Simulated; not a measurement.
# A wrong correction and its price: Mg_i in MgF₂

A Mg interstitial, placed in a void with 4 neighbours (Mg_i) in MgF₂ (P4₂/mnm), in a supercell of 72 atoms. The total energies were computed with PBEsol. The same total energies are turned into formation energies twice: with the image charges screened by the host's static dielectric constant, and with the electronic dielectric constant.

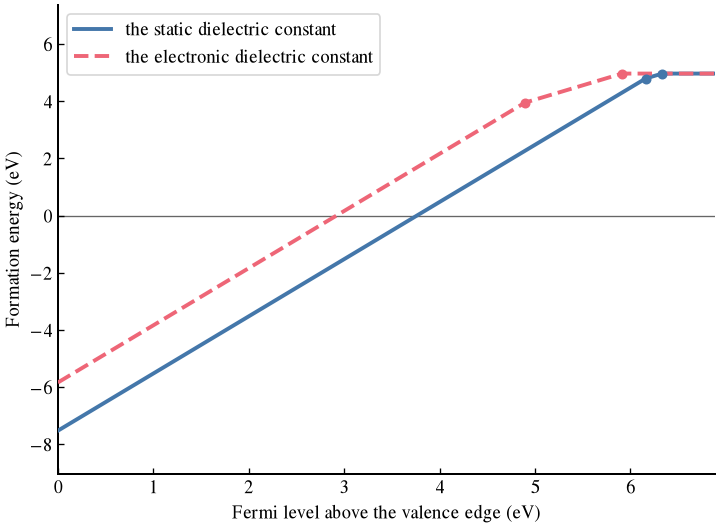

| charge state | static dielectric constant (eV) | the electronic dielectric constant (eV) | difference (eV) |
| --- | --- | --- | --- |
| +2 | −7.52 | −5.84 | 1.69 |
| +1 | −1.36 | −0.94 | 0.42 |
| 0 | 4.97 | 4.97 | 0.00 |

The ions were relaxed, so their share of the screening is missing; the state +2 shifts up by 1.69 eV, while the neutral one stays. ε(+2/+1) moves from 6.16 to 4.90 eV above the valence edge. Energies are for the Fermi level at the valence edge, with pure elements as references.

Wall times in the study that this comes from, which may hold more runs than are used here, all on 8 threads of Arm Neoverse V1, shared host:

| run | level | formula | atoms | charge | k-mesh | cutoff | runs | wall time |
| --- | --- | --- | --- | --- | --- | --- | --- | --- |
| relaxation of atoms | PBEsol, spin-polarised | Mg25F48 | 73 | -1 | 1×1×1 | 420 eV | 1 | 8.1 min |
| relaxation of atoms | PBEsol | Mg25F48 | 73 | 0 | 1×1×1 | 420 eV | 1 | 4 min |
| relaxation of atoms | PBEsol, spin-polarised | Mg25F48 | 73 | +1 | 1×1×1 | 420 eV | 1 | 1.8 min |
| relaxation of atoms | PBEsol | Mg25F48 | 73 | +2 | 1×1×1 | 420 eV | 1 | 55 s |
| relaxation of atoms | PBEsol | MgF2 | 18 | 0 | 2×2×1 | 420 eV | 1 | 1.4 s |
| SCF and bands | PBEsol | MgF2 | 6 | 0 | 6×6×9 | 420 eV | 2 | 1.9 to 2 s each |
| SCF and fields at the nuclei, from a saved state | PBEsol, spin-polarised | Mg25F48 | 73 | -1 | 2×2×2 | 420 eV | 1 | 2.2 min |
| SCF, from a saved state | PBEsol | Mg25F48 | 73 | 0 | 2×2×2 | 420 eV | 4 | 46 to 48 s each |
| SCF and fields at the nuclei, from a saved state | PBEsol, spin-polarised | Mg25F48 | 73 | +1 | 2×2×2 | 420 eV | 1 | 1.8 min |
| SCF, from a saved state | PBEsol | Mg25F48 | 73 | +2 | 2×2×2 | 420 eV | 1 | 44 s |
| SCF | PBEsol | MgF2 | 18 | 0 | 4×4×2 | 420 eV | 1 | 1.1 s |
| place-levels (post-processing) | PBEsol | Mg25F48 | 73 | 0 | – | – | 1 | 0.53 s |
| place-levels (post-processing) (altered settings) | PBEsol | Mg25F48 | 73 | 0 | – | – | 1 | 0.52 s |

Each time is that of one step. Some steps read the files of earlier runs, which need not all be listed here.
